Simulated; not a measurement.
# Charge states of H_i in MgS

An H interstitial, placed behind an S atom, on its antibonding side (H_i) in MgS (Fm3̄m), in a supercell of 54 atoms, by r²SCAN, at geometries from PBEsol. Formation energies are given with chemical potentials of the pure elements. The solid line is the lowest formation energy, dotted lines continue each charge state, and the slope is the charge.

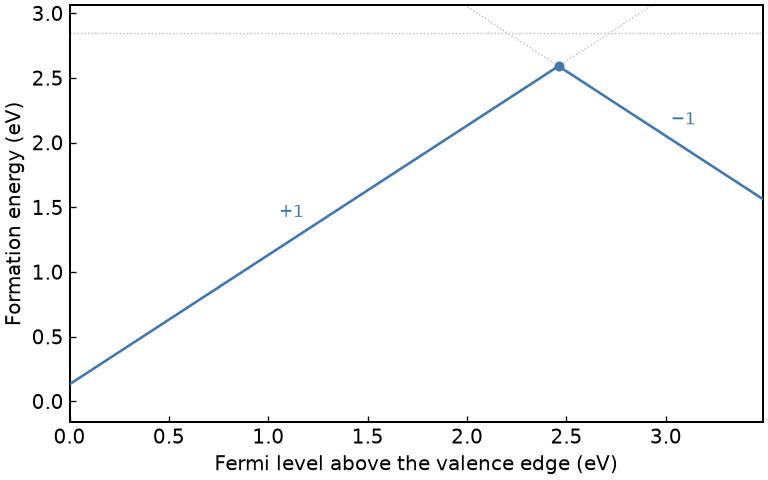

As the Fermi level rises through the gap, the lowest state goes +1 → −1. The transition level is ε(+1/−1) = 2.46 eV, counted from the valence edge. 0 is never the lowest state: the defect goes from +1 straight to −1, which is called negative-U behaviour.

Charge states from +1 to −1 were run. Only this site was run; in some charge states another one may be lower. The corrections for finite cell size reach 0.18 eV. The gap is 3.49 eV in r²SCAN, as a rule still less than the measured one. H is taken from the pure element. If one of its compounds is more stable under these conditions, the defect costs more, by the same amount in every charge state.

Values given without a source come from calculations.

Wall times in the study that this comes from, which may hold more runs than are used here, all on 4 threads of Arm Neoverse V1, shared host:

| run | level | formula | atoms | charge | k-mesh | cutoff | wall time |
| --- | --- | --- | --- | --- | --- | --- | --- |
| SCF | r2SCAN | Mg27HS27 | 55 | -1 | 2×2×2 | 500 eV | 2.2 min |
| SCF and fields at the nuclei | r2SCAN, spin-polarised | Mg27HS27 | 55 | 0 | 2×2×2 | 500 eV | 6.4 min |
| SCF | r2SCAN | Mg27HS27 | 55 | +1 | 2×2×2 | 500 eV | 2.2 min |
| SCF and bands | r2SCAN | MgS | 2 | 0 | 6×6×6 | 500 eV | 2.3 s |
| place-levels (post-processing) | r2SCAN | Mg27HS27 | 55 | 0 | – | – | 0.2 s |

Each time is that of one step. Some steps read the files of earlier runs, which need not all be listed here.
